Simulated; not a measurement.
# ZnGeP₂: from ε₂ to the dielectric constant ε∞

ZnGeP₂, tetragonal, space group I4̄2d (No. 122), with a = 5.425 Å and c = 10.709 Å. The response was computed with PBEsol, for independent particles, on a mesh of 8 × 8 × 8 k-points with the bands interpolated in between, with Gaussian lines of 0.17 eV full width. The field points along the optic axis.

By the Kramers–Kronig relation, ε₂ at all energies fixes ε₁ at zero, which with the ions held still is ε∞.

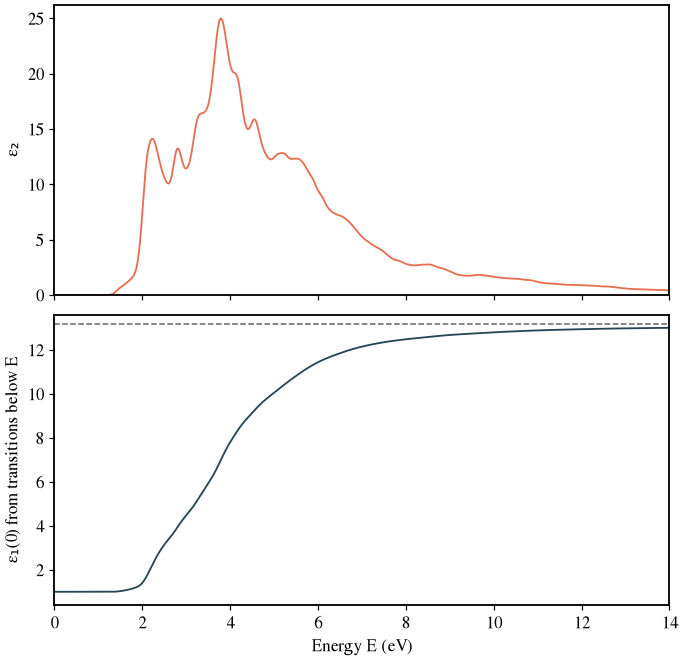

The lower curve adds up the transitions by ε₁(0) = 1 + (2/π) ∫ ε₂(E)/E dE, from zero to the energy on the axis. The dashed line marks where the run's own curve of ε₁ starts, 13.16. Half of what exceeds 1 is reached at 3.8 eV; transitions above 8 eV add 0.68. The integral ends at 13.00, so a small part comes from transitions beyond the plot. Weighted with E instead of 1/E, the same integral counts electrons: up to 14 eV it comes to 14.2 electrons for each ZnGeP₂.

Without local fields ε∞ as a rule comes out larger than with them. Excitons are missing, so measured absorption is stronger near its onset. Since PBEsol tends to underestimate gaps, a measured ε∞ is probably lower.

Cost of the run (SCF, optical response and bands, PBEsol, ZnGeP2, 8 atoms, k-mesh 6×6×6, cutoff 420 eV, dense mesh 8×8×8): 88 s of wall time on 8 threads of Intel Xeon at 2.70GHz, shared host.
